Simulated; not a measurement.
**Run report: HfN$_{3}$H$_{6}$Br, molecular dynamics**

System: HfN$_{3}$H$_{6}$Br.
Method: RKS BLYP-d3bj/def2-SVP.

The geometry comes from this level: PBE0-D4/def2-TZVP. Figures and captions count atoms from 1; the log counts them from 0 in places.

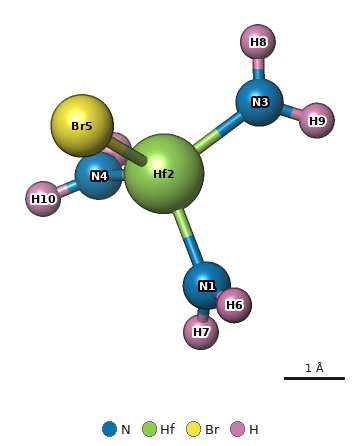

The starting structure (ball-and-stick view, seen at a tilt; atoms are numbered from 1 in the order of the input). Sticks mark near contacts. Bond lengths as drawn: Br–Hf 2.55 Å, Hf–N 2.02 Å and H–N 1.01 Å.

The input
```yaml
crystal:
  periodic: [false, false, false]
  atoms:
    - {symbol: N, position_ang: [-1.512686, 1.085147, 0.357104]}
    - {symbol: Hf, position_ang: [-0.036704, -0.010757, -0.491000]}
    - {symbol: N, position_ang: [1.716264, 0.795159, 0.122443]}
    - {symbol: N, position_ang: [-0.144273, -1.863022, 0.319092]}
    - {symbol: Br, position_ang: [-0.225309, -0.066137, -3.032824]}
    - {symbol: H, position_ang: [-1.801221, 2.002861, 0.044812]}
    - {symbol: H, position_ang: [-2.125087, 0.785279, 1.101646]}
    - {symbol: H, position_ang: [2.623721, 0.556478, -0.255084]}
    - {symbol: H, position_ang: [1.826508, 1.543553, 0.791051]}
    - {symbol: H, position_ang: [-0.832475, -2.561391, 0.070807]}
    - {symbol: H, position_ang: [0.511261, -2.267181, 0.971952]}
basis:
  gaussian: {orbitals: def2-SVP}
hamiltonian: {xc: {name: BLYP}, dispersion: d3bj}
md: {timestep: 0.5 fs, n_steps: 20, ensemble: nvt_langevin, temperature: 1000, initial_velocities: maxwell_boltzmann, friction: 0.01, seed: 278}
```

Run on 4 threads of Intel Xeon @ 2.90GHz, 31 GiB of memory available, shared host.

Launch command:
```bash
dft run in.yaml --threads 4 --pin off --events-out ev --progress --plain --max-ram 11315MiB
```

Log
```
Functional definition: BLYP
  name "BLYP"
  cite "Becke, Phys. Rev. A 38, 3098 (1988) doi:10.1103/PhysRevA.38.3098"
  cite "Lee, Yang & Parr, Phys. Rev. B 37, 785 (1988) doi:10.1103/PhysRevB.37.785"
  parameter beta = 0.0042
  parameter a = 0.04918
  parameter b = 0.132
  parameter c = 0.2533
  parameter d = 0.349
  exchange = b88_x(beta = beta)
  correlation = lyp_c(a = a, b = b, c = c, d = d)
1523 factors; their error is unknown
mean field evaluation 1: about -75884.4538 eV, gradient 1.2e2 eV
mean field evaluation 2: about -75704.1897 eV, gradient 2.7e2 eV
mean field evaluation 4: about -75911.0062 eV, gradient 2.5e1 eV
mean field evaluation 8: about -75912.8899 eV, gradient 7.6e-2 eV
mean field evaluation 16: about -75912.7553 eV, gradient 4.6e-4 eV
mean field -75912.75534994 eV, -2789.7423035964 hartree, gradient 3.2e-5 eV, S^2 0.000000; 0 other end points of the search recorded, 0 dependent functions left out
the calculation of the forces begins
reference -75912.75582454 eV, -2789.7423210379 hartree; 37, 37 occupied and 99, 99 virtual orbitals, 1523 factors
md step     0: t =     0.00 fs  T =   909.1 K  F+E_penalty+E_count = -75913.28031977 eV  E_kin = 1.292600 eV  (30 SCF iters)
these checks for a lower state are left out or cut short: starts, cluster_reference, orbital_swaps, neighbouring_geometries, increment
1523 factors; their error is unknown
mean field -75912.64768914 eV, -2789.7383471353 hartree, gradient 1.8e-5 eV, S^2 0.000000; 0 other end points of the search recorded, 0 dependent functions left out
[... from here on the field's lines of each further geometry are left out, up to the last ...]
md step     1: t =     0.50 fs  T =   791.7 K  F+E_penalty+E_count = -75913.17351868 eV  E_kin = 1.125715 eV  (31 SCF iters, 3 dispersion substeps)
md step     2: t =     1.00 fs  T =   649.5 K  F+E_penalty+E_count = -75912.99335849 eV  E_kin = 0.923493 eV  (31 SCF iters, 3 dispersion substeps)
md step     3: t =     1.50 fs  T =   537.7 K  F+E_penalty+E_count = -75912.82330430 eV  E_kin = 0.764571 eV  (31 SCF iters, 3 dispersion substeps)
md step     4: t =     2.00 fs  T =   502.2 K  F+E_penalty+E_count = -75912.75776431 eV  E_kin = 0.714083 eV  (31 SCF iters, 3 dispersion substeps)
md step     5: t =     2.50 fs  T =   548.9 K  F+E_penalty+E_count = -75912.82341751 eV  E_kin = 0.780515 eV  (33 SCF iters, 3 dispersion substeps)
md step     6: t =     3.00 fs  T =   686.0 K  F+E_penalty+E_count = -75912.95806401 eV  E_kin = 0.975341 eV  (31 SCF iters, 3 dispersion substeps)
md step     7: t =     3.50 fs  T =   763.9 K  F+E_penalty+E_count = -75913.06909423 eV  E_kin = 1.086194 eV  (32 SCF iters, 3 dispersion substeps)
md step     8: t =     4.00 fs  T =   848.7 K  F+E_penalty+E_count = -75913.09780358 eV  E_kin = 1.206789 eV  (31 SCF iters, 3 dispersion substeps)
md step     9: t =     4.50 fs  T =   774.8 K  F+E_penalty+E_count = -75913.03143685 eV  E_kin = 1.101653 eV  (32 SCF iters, 3 dispersion substeps)
md step    10: t =     5.00 fs  T =   685.5 K  F+E_penalty+E_count = -75912.90058661 eV  E_kin = 0.974615 eV  (31 SCF iters, 3 dispersion substeps)
md step    11: t =     5.50 fs  T =   588.3 K  F+E_penalty+E_count = -75912.75197695 eV  E_kin = 0.836425 eV  (31 SCF iters, 3 dispersion substeps)
md step    12: t =     6.00 fs  T =   481.6 K  F+E_penalty+E_count = -75912.62650126 eV  E_kin = 0.684754 eV  (31 SCF iters, 3 dispersion substeps)
md step    13: t =     6.50 fs  T =   450.8 K  F+E_penalty+E_count = -75912.55221286 eV  E_kin = 0.640929 eV  (32 SCF iters, 3 dispersion substeps)
md step    14: t =     7.00 fs  T =   442.8 K  F+E_penalty+E_count = -75912.53028573 eV  E_kin = 0.629620 eV  (31 SCF iters, 3 dispersion substeps)
md step    15: t =     7.50 fs  T =   450.7 K  F+E_penalty+E_count = -75912.57099284 eV  E_kin = 0.640767 eV  (32 SCF iters, 3 dispersion substeps)
md step    16: t =     8.00 fs  T =   509.2 K  F+E_penalty+E_count = -75912.67331668 eV  E_kin = 0.724077 eV  (32 SCF iters, 3 dispersion substeps)
md step    17: t =     8.50 fs  T =   619.4 K  F+E_penalty+E_count = -75912.80707001 eV  E_kin = 0.880737 eV  (31 SCF iters, 3 dispersion substeps)
md step    18: t =     9.00 fs  T =   720.6 K  F+E_penalty+E_count = -75912.93727424 eV  E_kin = 1.024633 eV  (31 SCF iters, 3 dispersion substeps)
md step    19: t =     9.50 fs  T =   815.3 K  F+E_penalty+E_count = -75913.01724760 eV  E_kin = 1.159252 eV  (52 SCF iters, 3 dispersion substeps)
the calculation of the forces begins
reference -75912.47933043 eV, -2789.7321600665 hartree; 37, 37 occupied and 99, 99 virtual orbitals, 1523 factors
1523 factors; their error is unknown
mean field evaluation 192: about -75912.4789 eV, gradient 1.8e-5 eV
mean field -75912.47885999 eV, -2789.7321427782 hartree, gradient 1.8e-5 eV, S^2 0.000000; 1 other end points of the search recorded, 0 dependent functions left out
the calculation of the forces begins
reference -75912.47933043 eV, -2789.7321600665 hartree; 37, 37 occupied and 99, 99 virtual orbitals, 1523 factors
md step    20: t =    10.00 fs  T =   791.8 K  F+E_penalty+E_count = -75913.00773317 eV  E_kin = 1.125810 eV  (51 SCF iters, 3 dispersion substeps)
```

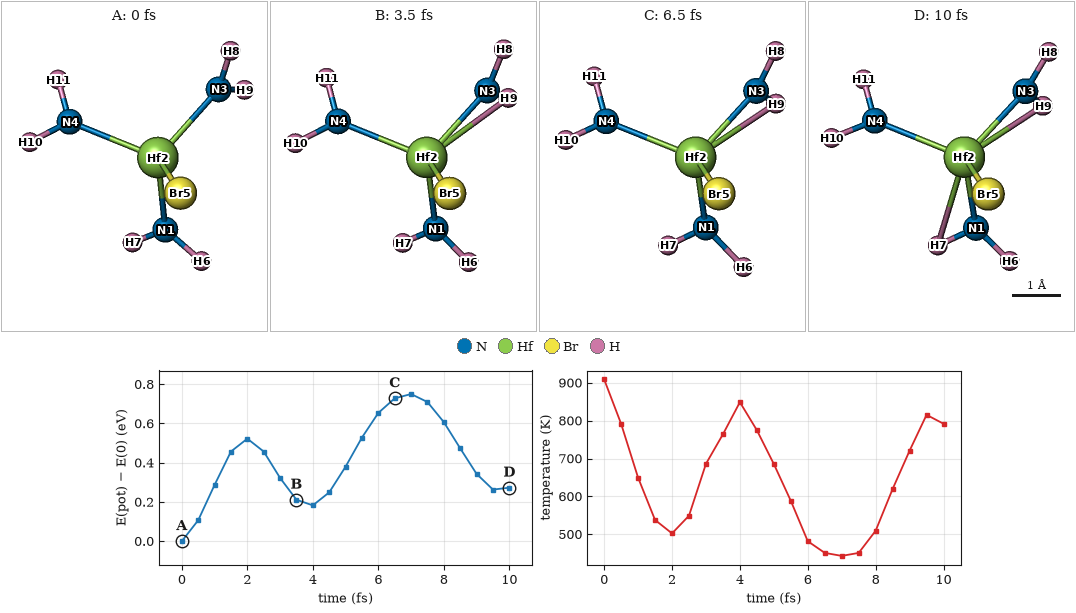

Frames of the molecular dynamics (ball-and-stick, seen at a tilt) above the curves, on which the letters mark them. The trajectory kept here has 21 frames over 10 fs. The temperature starts at 909 K, ranges from 443 to 909 K and averages 596 K over the second half. The potential energy ends 0.273 eV above its first value. After an unweighted best fit of the last frame on the first, the root-mean-square displacement is 0.16 Å, and H9 has moved furthest (0.30 Å).

```
Total energy: -75913.00820361 eV, -2789.7515957976 hartree
Atom 0 at    -1.445737     1.117000     0.262634 Å, force    -1.397091     0.352077     1.003887 eV/Å
Atom 1 at    -0.022815    -0.006558    -0.496154 Å, force     0.715466    -1.785089    -1.174283 eV/Å
Atom 2 at     1.675413     0.866855     0.069333 Å, force     0.206421     0.045492     0.101110 eV/Å
Atom 3 at    -0.087751    -1.860263     0.397270 Å, force    -1.392997     0.170942    -0.983379 eV/Å
Atom 4 at    -0.251220    -0.074641    -3.031942 Å, force    -0.024985    -0.050192    -0.355960 eV/Å
Atom 5 at    -1.824075     2.025495     0.046087 Å, force    -0.047752     0.918357    -0.377568 eV/Å
Atom 6 at    -2.161468     0.690331     0.856230 Å, force    -0.133530    -0.227904     0.326571 eV/Å
Atom 7 at     2.662123     0.933001    -0.130536 Å, force     0.641799    -0.054826    -0.211011 eV/Å
Atom 8 at     1.429035     1.585154     0.736316 Å, force     0.100319     0.756745     0.659844 eV/Å
Atom 9 at    -0.737671    -2.649908     0.247414 Å, force    -0.136009     0.327615    -0.238323 eV/Å
Atom 10 at     0.569992    -2.232271     1.033611 Å, force     1.468359    -0.453217     1.249112 eV/Å
Dipole moment:    -0.024850     0.096833     0.687041 e Å
```

Trajectory as extended XYZ (Å, eV, eV/Å), 9 of the 21 frames kept, from step=0 to step=20
```
11
Properties=species:S:1:pos:R:3:forces:R:3 step=0 time_fs=0.0 energy=-75913.28032 temperature=909.1
N    -1.5127    1.0851    0.3571    0.3072  -0.2188  -0.0617
Hf   -0.0367   -0.0108   -0.4910   -0.0268  -0.0078  -0.3703
N     1.7163    0.7952    0.1224   -0.3460  -0.1618  -0.0139
N    -0.1443   -1.8630    0.3191    0.0287   0.3769  -0.0536
Br   -0.2253   -0.0661   -3.0328   -0.0264  -0.0077  -0.3510
H    -1.8012    2.0029    0.0448   -0.2333   0.6822  -0.2218
H    -2.1251    0.7853    1.1016   -0.4864  -0.1719   0.5496
H     2.6237    0.5565   -0.2551    0.6847  -0.1606  -0.2725
H     1.8265    1.5436    0.7911    0.1410   0.5577   0.4877
H    -0.8325   -2.5614    0.0708   -0.5011  -0.5356  -0.1758
H     0.5113   -2.2672    0.9720    0.4584  -0.3526   0.4833
11
Properties=species:S:1:pos:R:3:forces:R:3 step=2 time_fs=1.0 energy=-75912.99336 temperature=649.5
N    -1.5049    1.0888    0.3457    2.2783  -2.5908  -0.3149
Hf   -0.0353   -0.0105   -0.4905   -0.0256  -0.3057  -0.5671
N     1.7084    0.8010    0.1152    0.2410  -1.3240  -1.1810
N    -0.1375   -1.8631    0.3285   -1.2338  -0.4305  -0.6716
Br   -0.2284   -0.0672   -3.0321   -0.0239  -0.0101  -0.3469
H    -1.8005    1.9480    0.0771   -1.1982   3.9963  -1.4133
H    -2.0970    0.7968    1.0576   -1.6413  -1.0074   2.1056
H     2.6419    0.5820   -0.2501    0.0716   0.0319   0.0068
H     1.7642    1.5225    0.7776    0.3080   1.6424   1.4724
H    -0.8550   -2.5849    0.0713    0.5729   0.5262   0.2205
H     0.5174   -2.2690    0.9702    0.6512  -0.5285   0.6895
11
Properties=species:S:1:pos:R:3:forces:R:3 step=5 time_fs=2.5 energy=-75912.82342 temperature=548.9
N    -1.4884    1.0904    0.3285    2.2644  -2.6412  -0.1472
Hf   -0.0327   -0.0094   -0.4898    0.0192  -0.7799  -0.8929
N     1.6971    0.8066    0.1059    1.4465  -1.2438  -1.3076
N    -0.1299   -1.8629    0.3402   -1.7479  -1.3280  -0.6912
Br   -0.2316   -0.0681   -3.0313   -0.0206  -0.0144  -0.3497
H    -1.8200    1.9385    0.0970   -1.3746   4.5743  -1.6097
H    -2.0908    0.7992    1.0269   -1.7495  -1.3213   2.3386
H     2.6738    0.6230   -0.2425   -0.9262   0.2914   0.4288
H     1.6768    1.5239    0.7819    0.3435   1.4816   1.3199
H    -0.8742   -2.6143    0.0783    1.4539   1.3692   0.5474
H     0.5420   -2.2688    0.9811    0.2913  -0.3879   0.3636
11
Properties=species:S:1:pos:R:3:forces:R:3 step=8 time_fs=4.0 energy=-75913.09780 temperature=848.7
N    -1.4692    1.0876    0.3091   -1.7374   1.6329   0.7616
Hf   -0.0302   -0.0085   -0.4894    0.2462  -1.2245  -1.1846
N     1.6894    0.8136    0.0972    1.5104   0.3111   0.1119
N    -0.1236   -1.8634    0.3503   -0.7014  -1.5463   0.1384
Br   -0.2344   -0.0690   -3.0305   -0.0177  -0.0225  -0.3588
H    -1.8679    2.0227    0.0814    0.5476  -0.2949  -0.2795
H    -2.1245    0.7779    1.0294   -0.0587  -0.4607   0.3462
H     2.6833    0.6838   -0.2270   -0.9808   0.2979   0.4748
H     1.5928    1.5537    0.8061    0.5092   0.0512  -0.0594
H    -0.8473   -2.6194    0.1038    1.1241   1.1264   0.4067
H     0.5742   -2.2813    1.0005   -0.4415   0.1295  -0.3574
11
Properties=species:S:1:pos:R:3:forces:R:3 step=10 time_fs=5.0 energy=-75912.90059 temperature=685.5
N    -1.4573    1.0868    0.2960   -3.8658   3.2563   1.5749
Hf   -0.0289   -0.0079   -0.4895    0.4506  -1.4794  -1.3374
N     1.6857    0.8200    0.0908    1.1085   1.2270   1.0334
N    -0.1199   -1.8634    0.3570    0.2501  -1.2579   0.7080
Br   -0.2364   -0.0696   -3.0302   -0.0164  -0.0302  -0.3640
H    -1.8944    2.0897    0.0676    1.3847  -2.3171   0.2201
H    -2.1538    0.7605    1.0350    0.9753   0.1136  -0.8134
H     2.6818    0.7254   -0.2098   -0.7070   0.2574   0.3881
H     1.5407    1.5770    0.8215    0.7073  -0.7685  -0.8640
H    -0.8176   -2.6124    0.1238    0.5240   0.5690   0.1852
H     0.5912   -2.2880    1.0161   -0.8111   0.4298  -0.7309
11
Properties=species:S:1:pos:R:3:forces:R:3 step=12 time_fs=6.0 energy=-75912.62650 temperature=481.6
N    -1.4486    1.0887    0.2847   -4.9659   3.8543   2.0498
Hf   -0.0280   -0.0073   -0.4901    0.6390  -1.6631  -1.4059
N     1.6833    0.8284    0.0843    0.2707   1.8530   1.7756
N    -0.1159   -1.8642    0.3634    1.1663  -0.4967   1.1001
Br   -0.2390   -0.0703   -3.0304   -0.0156  -0.0376  -0.3638
H    -1.9098    2.1337    0.0561    1.7275  -3.1358   0.4151
H    -2.1794    0.7420    1.0258    1.5445   0.4569  -1.3824
H     2.6696    0.7647   -0.1903   -0.0099   0.1901   0.1758
H     1.5012    1.5997    0.8312    0.8647  -1.3090  -1.3926
H    -0.7858   -2.6004    0.1458   -0.3234  -0.2799  -0.1164
H     0.5978   -2.2884    1.0297   -0.8980   0.5679  -0.8554
11
Properties=species:S:1:pos:R:3:forces:R:3 step=15 time_fs=7.5 energy=-75912.57099 temperature=450.7
N    -1.4419    1.0969    0.2719   -5.1598   3.7403   2.0408
Hf   -0.0264   -0.0068   -0.4916    0.7996  -1.8368  -1.3770
N     1.6820    0.8405    0.0765   -1.0088   1.9812   2.1345
N    -0.1073   -1.8668    0.3741    1.6241   0.7633   0.9679
Br   -0.2428   -0.0721   -3.0312   -0.0172  -0.0445  -0.3512
H    -1.9031    2.1394    0.0459    1.7118  -3.1115   0.4410
H    -2.1983    0.7173    0.9776    1.6548   0.6027  -1.3665
H     2.6510    0.8325   -0.1598    1.2248   0.0957  -0.2011
H     1.4607    1.6130    0.8162    0.8628  -1.3418  -1.3877
H    -0.7495   -2.5958    0.1848   -1.2986  -1.2506  -0.4537
H     0.5940   -2.2752    1.0343   -0.3935   0.4019  -0.4470
11
Properties=species:S:1:pos:R:3:forces:R:3 step=18 time_fs=9.0 energy=-75912.93727 temperature=720.6
N    -1.4422    1.1083    0.2650   -3.6675   2.5237   1.4436
Hf   -0.0244   -0.0066   -0.4940    0.7831  -1.8514  -1.2830
N     1.6781    0.8551    0.0723   -0.7116   1.0738   1.2307
N    -0.0956   -1.8640    0.3876   -0.0222   0.7240  -0.2088
Br   -0.2475   -0.0735   -3.0316   -0.0213  -0.0484  -0.3523
H    -1.8660    2.0839    0.0448    1.0681  -1.6539   0.1701
H    -2.1829    0.7012    0.9085    0.8901   0.2848  -0.5692
H     2.6524    0.8947   -0.1378    1.1923   0.0353  -0.2652
H     1.4351    1.5968    0.7734    0.5315  -0.3622  -0.4146
H    -0.7391   -2.6206    0.2240   -0.8330  -0.5810  -0.3676
H     0.5779   -2.2493    1.0292    0.7906  -0.1447   0.6163
11
Properties=species:S:1:pos:R:3:forces:R:3 step=20 time_fs=10.0 energy=-75913.00773 temperature=791.8
N    -1.4457    1.1170    0.2626   -1.3971   0.3521   1.0039
Hf   -0.0228   -0.0066   -0.4962    0.7155  -1.7851  -1.1743
N     1.6754    0.8669    0.0693    0.2064   0.0455   0.1011
N    -0.0878   -1.8603    0.3973   -1.3930   0.1709  -0.9834
Br   -0.2512   -0.0746   -3.0319   -0.0250  -0.0502  -0.3560
H    -1.8241    2.0255    0.0461   -0.0478   0.9184  -0.3776
H    -2.1615    0.6903    0.8562   -0.1335  -0.2279   0.3266
H     2.6621    0.9330   -0.1305    0.6418  -0.0548  -0.2110
H     1.4290    1.5852    0.7363    0.1003   0.7567   0.6598
H    -0.7377   -2.6499    0.2474   -0.1360   0.3276  -0.2383
H     0.5700   -2.2323    1.0336    1.4684  -0.4532   1.2491
```

Summary

```json
{"quantity": "outcome", "value": "finished"}
{"quantity": "mean temperature over the second half", "value": "596 K"}
{"quantity": "trajectory", "value": "20 steps, 10 fs"}
{"quantity": "ensemble", "value": "nvt_langevin"}
{"quantity": "temperature in the input", "value": "1000 K"}
{"quantity": "time step", "value": "0.5 fs"}
{"quantity": "potential energy (last step)", "value": "−75913.0082 eV"}
{"quantity": "mean-field energy (last step)", "value": "−75912.4793 eV"}
{"quantity": "dispersion energy (last step)", "value": "−0.5289 eV"}
{"quantity": "SCF solution under orbital rotations (last step)", "value": "stable"}
{"quantity": "largest force (length of the vector) (last step)", "value": "2.253 eV/Å"}
{"quantity": "dipole moment (last step)", "value": "3.33 D"}
{"quantity": "wall time", "value": "32 s (CPU time 2 min)"}
{"quantity": "peak memory", "value": "0.23 GiB"}
```

So short a trajectory is not equilibrated. The logged temperature at the start can lie below the typed one, since it is counted over all degrees of freedom. The mean temperature stays far from the 1000 K of the thermostat over the second half: the run isn't equilibrated.
